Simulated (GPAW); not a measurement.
# Optical response of LiCl

LiCl in the cubic space group Fm3̄m, a = 5.143 Å. The run used LDA in GPAW, with local fields in the random-phase approximation (RPA), on a mesh of 16 × 16 × 16 k-points, with Lorentzian lines of 0.20 eV full width, widened afterwards by a Gaussian of 0.40 eV to dampen the ripples of the k-mesh.

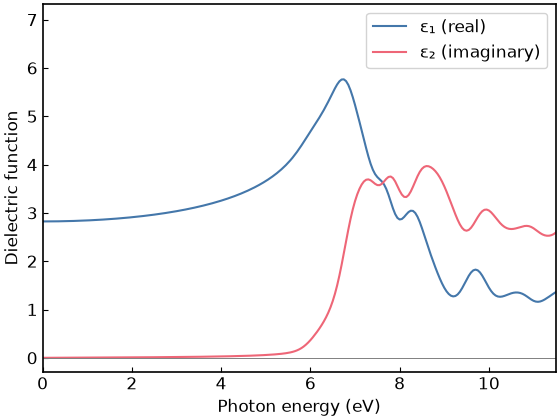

**What refractive index does the plot give for light well below the gap?** √2.82 = 1.68.

**At which photon energy is ε₂ largest?** At 8.6 eV, though the peak at 7.8 eV comes close.

Weak waves in the curves can still stem from the k-mesh. The attraction between electron and hole is left out; with a gap this wide it binds excitons that shape the first part of a measured spectrum. Since LDA tends to underestimate gaps, a measured spectrum probably starts at higher energy, and what the run absorbs below the true gap is an error of the functional.

Unless a measurement is named, the values are calculated.

Wall times in the study that this comes from, which may hold more runs than are used here (GPAW, LDA, LiCl, 2 atoms, cutoff 450 eV), all on 1 thread of Arm Neoverse V1, shared host:

| run | k-mesh | local-field cutoff | wall time |
| --- | --- | --- | --- |
| SCF | 8×8×8 | – | 4.4 s |
| states at fixed density | 16×16×16 | – | 54 s |
| dielectric function | 16×16×16 | 60 eV | 5.2 s |

Each time is that of one step. Some steps read the files of earlier runs, which need not all be listed here.
